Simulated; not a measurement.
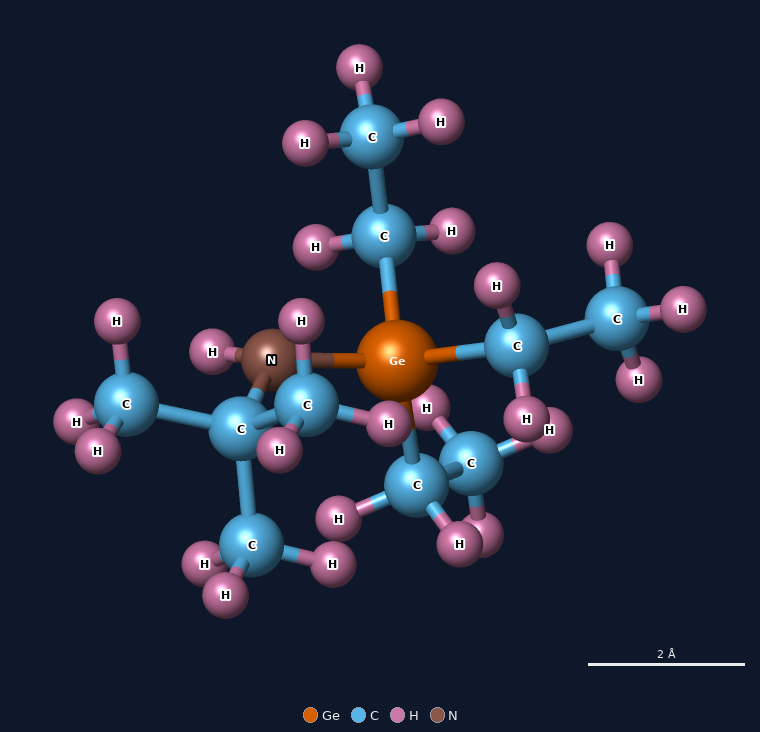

Figure 1. The input geometry (ball-and-stick view, seen at a tilt). Sticks mark near contacts.

Run report: C₁₀H₂₅GeN, single-point calculation

The run: single-point calculation of C₁₀H₂₅GeN (GeEt3(NHtBu)). Method and program: RKS PBE0-D4/def2-SVP.

The geometry comes from this level: r2SCAN-D4/def2-SVP.

## Input file
```yaml
crystal:
  periodic: [false, false, false]
  atoms:
    - {symbol: Ge, position_ang: [0.049063, 0.486145, 0.465665]}
    - {symbol: C, position_ang: [-0.107375, 0.336259, 2.419494]}
    - {symbol: C, position_ang: [0.629264, -0.883770, 2.972733]}
    - {symbol: H, position_ang: [-1.184214, 0.286757, 2.667119]}
    - {symbol: H, position_ang: [0.262491, 1.268061, 2.882337]}
    - {symbol: H, position_ang: [0.486441, -0.998894, 4.060754]}
    - {symbol: H, position_ang: [0.281026, -1.806968, 2.482264]}
    - {symbol: H, position_ang: [1.715382, -0.814458, 2.791450]}
    - {symbol: C, position_ang: [1.945770, 0.566085, -0.046879]}
    - {symbol: C, position_ang: [2.706774, 1.665240, 0.697283]}
    - {symbol: H, position_ang: [2.012034, 0.732521, -1.136226]}
    - {symbol: H, position_ang: [2.395854, -0.423188, 0.144019]}
    - {symbol: H, position_ang: [3.771813, 1.694070, 0.410983]}
    - {symbol: H, position_ang: [2.289641, 2.664231, 0.486434]}
    - {symbol: H, position_ang: [2.667838, 1.521316, 1.790051]}
    - {symbol: C, position_ang: [-0.891109, 2.117776, -0.156988]}
    - {symbol: C, position_ang: [-0.920367, 3.260857, 0.859530]}
    - {symbol: H, position_ang: [-1.919715, 1.820408, -0.427310]}
    - {symbol: H, position_ang: [-0.416771, 2.449144, -1.098618]}
    - {symbol: H, position_ang: [-1.446833, 4.147836, 0.466775]}
    - {symbol: H, position_ang: [-1.434053, 2.963692, 1.788611]}
    - {symbol: H, position_ang: [0.093737, 3.587147, 1.144874]}
    - {symbol: N, position_ang: [-0.731180, -1.101222, -0.108177]}
    - {symbol: C, position_ang: [-0.792125, -1.635806, -1.475025]}
    - {symbol: C, position_ang: [0.615830, -2.047272, -1.924571]}
    - {symbol: C, position_ang: [-1.682784, -2.884518, -1.435812]}
    - {symbol: C, position_ang: [-1.374670, -0.625047, -2.480503]}
    - {symbol: H, position_ang: [-1.638891, -1.207254, 0.347252]}
    - {symbol: H, position_ang: [0.583335, -2.534345, -2.912716]}
    - {symbol: H, position_ang: [1.282152, -1.175310, -2.006183]}
    - {symbol: H, position_ang: [1.056828, -2.747232, -1.197488]}
    - {symbol: H, position_ang: [-1.282124, -3.614312, -0.714387]}
    - {symbol: H, position_ang: [-1.743409, -3.363875, -2.425979]}
    - {symbol: H, position_ang: [-2.709227, -2.621391, -1.125909]}
    - {symbol: H, position_ang: [-0.744641, 0.279261, -2.532469]}
    - {symbol: H, position_ang: [-2.387498, -0.313095, -2.175014]}
    - {symbol: H, position_ang: [-1.438296, -1.048858, -3.497374]}
basis:
  gaussian: {orbitals: def2-SVP, initial_orbitals: start.molden}
hamiltonian: {xc: pbe0, dispersion: d4}
scf: {omitted_lower_state_checks: [starts]}
output: {orbitals: {seedname: orbitals}}
```

Launch command:
```bash
dft run in.yaml --threads 4 --pin off --events-out ev --progress --plain --max-ram 6963MiB
```

## Log
```
Functional definition: PBE0
  name "PBE0"
  cite "Adamo & Barone, J. Chem. Phys. 110, 6158 (1999) doi:10.1063/1.478522"
  cite "Perdew, Burke & Ernzerhof, Phys. Rev. Lett. 77, 3865 (1996) doi:10.1103/PhysRevLett.77.3865"
  parent pbe
  parameter a = 0.25
  parameter kappa = 0.804
  parameter beta = 0.06672455060314922
  exchange = (1 - a)*pbe_x(kappa = kappa, mu = beta*pi^2/3) + a*exact_x
  correlation = pbe_c(beta = beta)
these checks for a lower state are left out or cut short: starts
3592 factors; their error is unknown
mean field evaluation 1: about -68749.3330 eV, gradient 9.9e0 eV
mean field evaluation 2: about -68749.5910 eV, gradient 1.8e-1 eV
mean field evaluation 4: about -68749.6866 eV, gradient 4.6e-4 eV
mean field -68749.68658458 eV, -2526.5043817720 hartree, gradient 1.6e-5 eV, S^2 0.000000; 0 other end points of the search recorded, 0 dependent functions left out
reference -68749.68662631 eV, -2526.5043833057 hartree; 62, 62 occupied and 249, 249 virtual orbitals, 3592 factors
Total energy: -68750.61264480 eV, -2526.5384138575 hartree
Checks for a lower state left out: starts
```

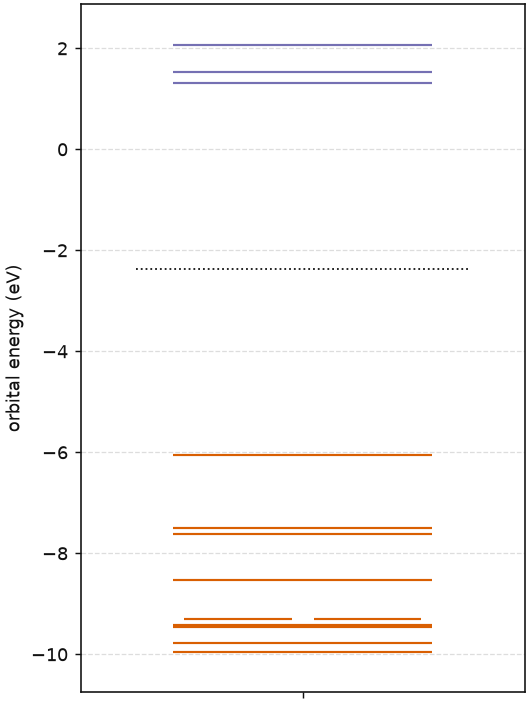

Figure 2. Orbital energies near the frontier; the dotted line parts filled from empty levels, and levels within 0.02 eV of each other stand side by side. Highest filled −6.06 eV, lowest empty 1.30 eV, 7.36 eV apart.

## Summary

- outcome: converged
- total energy: −68750.6126 eV
- mean-field energy: −68749.6866 eV
- dispersion energy: −0.9260 eV
- SCF solution under orbital rotations: stable
- HOMO: −6.06 eV
- LUMO: 1.30 eV
- hardware: 4 threads of Arm Neoverse V2, 23 GiB of memory available, shared host
- wall time: 18 s (CPU time 67 s)
- peak memory: 2.4 GiB
